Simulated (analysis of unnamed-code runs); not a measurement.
# V_H in MgH₂: formation energy and charge states

An H vacancy (V_H) in MgH₂ (P4₂/mnm), in a supercell of 72 atoms. The total energies were computed with PBEsol in Quantum ESPRESSO. Zero on the horizontal axis is the valence edge.

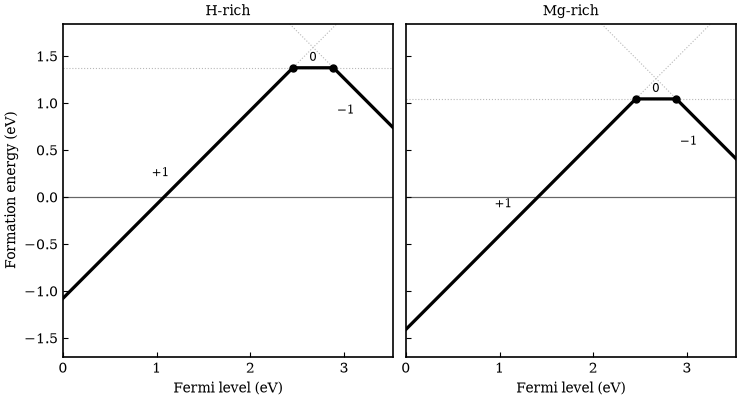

As the Fermi level rises through the gap, the lowest state goes +1 → 0 → −1. The transition levels are ε(+1/0) = 2.45 eV and ε(0/−1) = 2.89 eV, counted from the valence edge. Going from H-rich to Mg-rich conditions lowers all formation energies by 0.33 eV and leaves the transition levels where they are. Dotted lines continue the other charge states. Under H-rich and Mg-rich conditions the energy falls below zero for some positions of the Fermi level, where the crystal would take up the defect by itself. Compounds other than the host aren't considered in these limits. Charge states from +1 to −1 were run. The corrections for finite cell size reach 0.18 eV. PBEsol gives a gap of 3.52 eV, probably less than the measured one, and it can misplace deep levels by an eV or more.

Wall times in the study that this comes from, which may hold more runs than are used here (Quantum ESPRESSO's pw.x and pp.x, relaxation of atoms and post-processing, Mg24H47, 71 atoms, cutoff 544.2 eV), all on 8 MPI ranks of Arm Neoverse V2, shared host:

| level | charge | wall time |
| --- | --- | --- |
| PBEsol | -1 | 5.3 min |
| PBEsol | +1 | 6.3 min |
| PBEsol, spin-polarised | 0 | 9.7 min |
